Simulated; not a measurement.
# Travelling and decaying states in Li₂TiO₃

Li₂TiO₃, orthorhombic, space group Immm (No. 71); a = 2.947 Å, b = 3.987 Å and c = 9.073 Å. The states were computed for this cell by PBE. Shown are waves along the normal of the (010) plane, without any component across it: on the right those that travel, on the left how fast the others decay. Energies count from the highest filled level.

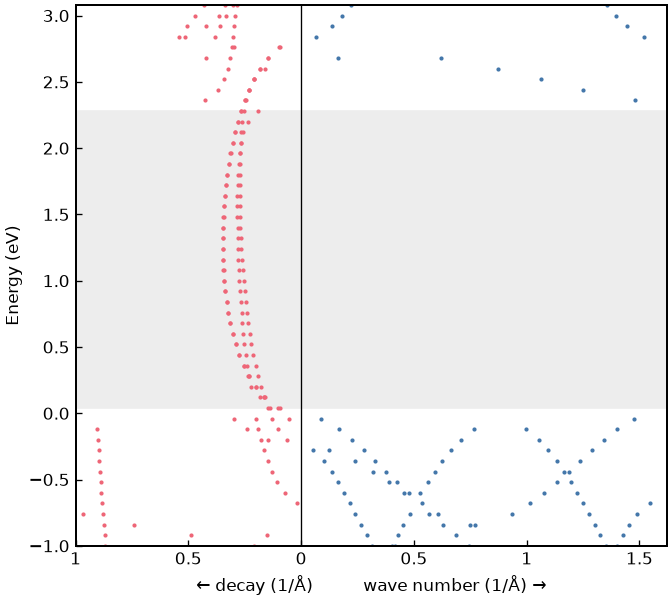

In the shaded range no wave travels along this direction; there every state dies off. The slowest one falls off by a factor e over 3.7 Å where it decays the fastest, 1.7 eV above the lower edge of that range. The chance to tunnel goes with the square of the amplitude: a layer 1.0 nm thick passes of the order of exp(−2 × 0.27 × 10) = 0.004 of the waves at that energy. PBE makes the gap too small as a rule, and with it the decay. The structure is taken as given: this run doesn't tell whether it is the form that the compound takes at room conditions.

The run (SCF and transmission, PBE, Li2TiO3, 6 atoms, k-mesh 11×11×11, cutoff 420 eV) took 2 min on 2 threads of AMD EPYC 7R43 (Zen 3), shared host.
